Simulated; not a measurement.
# GdP2Ru2: parallel and opposed starts, part 2 of 2

Does GdP2Ru2 prefer parallel or opposed moments?

Plane-wave spin-polarised DFT; first run at LDA with U = 6 eV on Gd f; each input names its own settings.

So far, largest site moment (μB): step 2 (order 1, typed as ferro +) 7.07; step 3 (start 2: antiferro q=(0,0,1/2) +−) 7.08.

In doubt: couplings from runs with rigid moments are approximate, which bears on exchange couplings and what follows from them.

## Step 4: Order 3, typed as antiferro q=(1/2,1/2,1/2) +− (continued)

Level of this step: LDA with U = 6 eV on Gd f; plane-wave spin-polarised DFT, collinear, default PAW files, self-consistent single point.

Site moment by atom:

| atom | site moment (μB) |
| --- | --- |
| Gd1 | 7.07 |
| Gd2 | -7.07 |
| P3 | 0.01 |
| P4 | -0.01 |
| P5 | 0.01 |
| P6 | -0.01 |
| Ru7 | 0.00 |
| Ru8 | 0.00 |
| Ru9 | 0.00 |
| Ru10 | 0.00 |

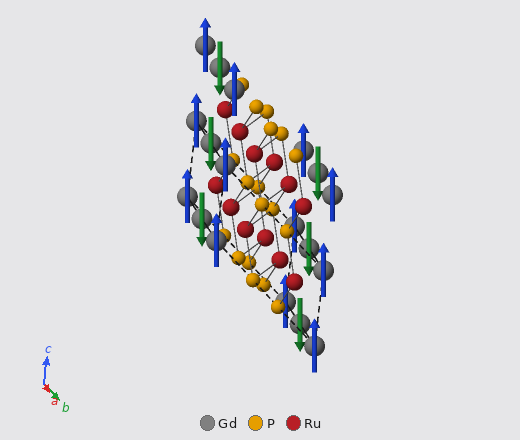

Site moment as arrows, the longest 7.07 μB. Up and down stand for the sign. Arrows give size and sign along the axis of quantisation, drawn up and down the page. The two directions have two colours. 1×1×2 cells are drawn. Some periodic images of atoms are drawn too.

The run ends antiferromagnetic, with moments up to 7.07 μB, 0.919 meV an atom below the first run in free energy.

## Step 5: Order 4, typed as antiferro q=(0,1/2,0) +−

A self-consistent run from these starting moments shows which magnetic state they lead to.

The cell is doubled to 10 atoms to hold this order.

This run holds the same structure in another cell (a 11.223 → 5.611 Å, b 9.659 → 11.223 Å, c 4.040 → 5.611 Å, α 90.0 → 137.8°, β 68.9 → 137.8°, γ 30.6 → 61.2°).

Contents of input.yaml:

```yaml
crystal:
  lattice:
    - [-2.0202268872, 2.0202268872, 4.8294742622]
    - [4.0404537744, -4.0404537744, 9.6589485244]
    - [2.0202268872, 2.0202268872, -4.8294742622]
  atoms:
    - { symbol: Gd, position: [0.0, 0.0, 0.0], spin: 7.0 }
    - { symbol: Gd, position: [0.0, 0.5, 0.0], spin: -7.0 }
    - { symbol: P, position: [0.37242609, 0.186213045, 0.0] }
    - { symbol: P, position: [0.37242609, 0.686213045, 0.0] }
    - { symbol: P, position: [0.62757391, 0.313786955, 0.0] }
    - { symbol: P, position: [0.62757391, 0.813786955, 0.0] }
    - { symbol: Ru, position: [0.25, 0.375, 0.5] }
    - { symbol: Ru, position: [0.25, 0.875, 0.5] }
    - { symbol: Ru, position: [0.75, 0.125, 0.5] }
    - { symbol: Ru, position: [0.75, 0.625, 0.5] }
magnetization:
  spin_polarized: true
kpoints:
  mp_grid: { grid: [14, 7, 14] }
hamiltonian:
  xc: lda
  hubbard:
    sites: [{ species: Gd, l: f, u_eff: 6.0 }]
    projectors: ortho-atomic
scf:
  occupations: { method: fermi_dirac, width: 0.1 }
  lower_state_search: "off"
checkpoint:
  write: ground.run
  compress: false
  write_wavefunctions: false
  write_every: 100000
```

On the command line:

```sh
$ dft run input.yaml --threads 4 --pin off --max-ram 8192MiB --backend cpu --events-out ev --progress --plain --runs-dir out
```

Numbers of over 12 decimals in the logs are rounded to 6 here.

What it wrote:

```text
[...]
Crystal: 10 atoms, lattice volume = 157.685 Å³
Basis set: ecut = 420 eV, 3105 PW (Γ)
Bands: 81, of which v1, the nominal top of the filled ones, is band 60 counted from 1 (59 counted from 0)
Symmetry: 4 space group operations
[...]
k-points: 372 of 1372
[...]
Starting moments: Σ|m| = 14 μB on 2 of 10 sites
[...]
Free energy (F): -44201.307734 eV
[...]
Internal energy: -44201.177655 eV  (E = F + TS)
E sigma→0 (E₀):  -44201.242694 eV
Entropy (-TS):   -0.130078 eV (-13.008 meV/atom)
Fermi energy:    17.549336 eV
[...]
Occupation matrices written to <dir>
[key lines of the parts left out:]
SCF converged after 13 iterations
Magnetization: 0.0000 μB (60.0000 up, 60.0000 down)
```

The job ended after 61 s (4 threads of Intel Xeon 6975P-C (Granite Rapids), shared host; peak memory 6.3 GiB; 3.9 min of CPU time).

The run ends antiferromagnetic, with moments up to 7.07 μB, 0.574 meV an atom below the first run in free energy.

## Step 6: Ranking

Lowest of the starts tried; no proof of the ground state. Ranking, by row:

| typed order | final state | order kept | energy over the lowest (meV an atom) | energy (meV a magnetic atom) | largest moment (μB) | net moment (μB a cell) | atoms |
| --- | --- | --- | --- | --- | --- | --- | --- |
| antiferro q=(1/2,1/2,1/2) +- | antiferromagnetic | yes | 0 | 0 | 7.073 | 0 | 10 |
| antiferro q=(0,0,1/2) +- | antiferromagnetic | yes | 0.063 | 0.317 | 7.076 | 0 | 10 |
| antiferro q=(0,1/2,0) +- | antiferromagnetic | yes | 0.344 | 1.721 | 7.071 | 0 | 10 |
| ferro + | ferromagnetic | yes | 0.919 | 4.593 | 7.066 | 7.119 | 5 |

## Step 7: Do the couplings give these energies?

Couplings from a run on the lowest state (rigid moments), the nearest shells, then any above a tenth of the largest J:

| pair | distance (Å) | mean J (meV) | range within the shell (meV) |
| --- | --- | --- | --- |
| Gd–Gd | 4.04 | -0.258 | 0 |
| Gd–Gd | 5.61 | -0.235 | 0 |
| Gd–Gd | 5.71 | 0.00657 | 0 |
| Gd–Gd | 8.01 | -0.0157 | 0 |
| Gd–Gd | 8.08 | 0.0307 | 0 |
| Gd–Gd | 9.03 | 0.0116 | 0 |
| Gd–Gd | 9.66 | -0.0364 | 0 |
| Gd–Gd | 9.84 | 0.00634 | 0 |

With E = −Σ J e·e over ordered pairs, summed pair by pair out to 11.38 Å, the orders cost (meV a magnetic atom):

| typed order | self-consistent | from the couplings |
| --- | --- | --- |
| antiferro q=(1/2,1/2,1/2) +- | 0.0 | 0.0 |
| antiferro q=(0,0,1/2) +- | 0.3 | -0.2 |
| antiferro q=(0,1/2,0) +- | 1.7 | 0.9 |
| ferro + | 4.6 | 4.2 |

## Step 8: Results

```json
{
  "lowest state found": "antiferromagnetic (typed antiferro q=(1/2,1/2,1/2) +−)",
  "largest site moment in that state": "7.07 μB",
  "net moment a cell in that state": "0 μB",
  "next state": "antiferromagnetic, 0.317 meV a magnetic atom higher"
}
```

In words: Of the runs that finished, the antiferromagnetic state from the start «antiferro q=(1/2,1/2,1/2) +−» lies lowest, with moments up to 7.07 μB, 0.32 meV a magnetic atom below the next, another antiferromagnetic state. The two lowest states lie so close that the mesh, the functional or spin–orbit coupling could swap them. The moments on Gd change by no more than 1 % between the orders, so they keep their size. The couplings rank the orders otherwise than the self-consistent runs; why was not tested. These are free energies at a smearing of 0.1 eV; extrapolated to zero width the step to the next state is 0.539 meV a magnetic atom.

Caveats: Only free energies at a smearing of 0.1 eV are compared; with states at the Fermi level the differences shift at zero width. Only 4 distinct end states were reached, which is no proof of the ground state: further patterns and wavevectors are not in the ranking. The cell is a computed entry of a database, at its computed volume; whether it is the phase that this substance takes at low temperature was not checked, so the results belong to this structure alone. The program's own search for lower states was off in the run that this rests on. The 4f shell is half filled, so it carries no orbital moment to first order.

[Logs and program files are shortened in this print: banners, set-up blocks, solver, clock and traceback lines can be left out without a mark of their own.]

[Logs are printed without paths, hosts, clocks, repeated set-up lines and the standing remarks that a program may print on its own settings, such as how far it seeks lower states.]

[Hosts, paths, dates, database ids (printed as entryN), source tags and the programs' standing remarks are cut or masked in the printed files.]

[Where a cell is said to come from a database of computed structures, the database is the Materials Project.]
